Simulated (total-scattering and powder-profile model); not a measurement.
# G(r) of Ca₄Al₆SO₁₆ with X-rays and with neutrons

Ca₄Al₆SO₁₆ in the cubic space group I23, a = 9.190 Å. Both functions were computed from this structure, cut at Q = 22 Å⁻¹.

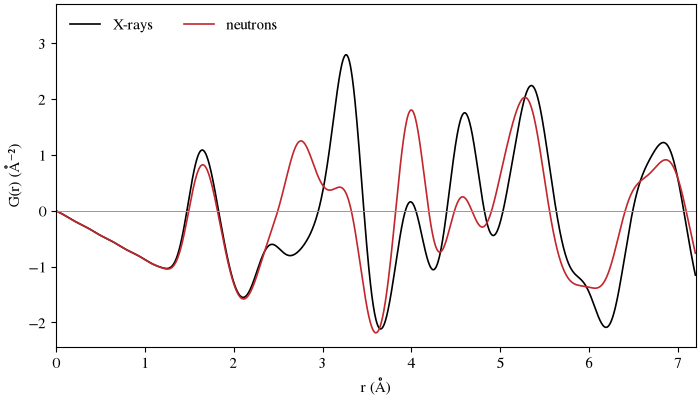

Every pair of atoms contributes at the same distance to both curves, but not with the same weight, since it counts by the product of what both atoms scatter. Ca–Ca pairs, nearest at 4.71 Å, have a weight of 3.20 with X-rays and 0.88 with neutrons (1 would be a pair of average scatterers). X-rays weigh atoms by their electrons (Ca 20, S 16, Al 13 and O 8), neutrons by nuclear scattering lengths (Ca 4.7 fm, S 2.8 fm, Al 3.4 fm and O 5.8 fm).
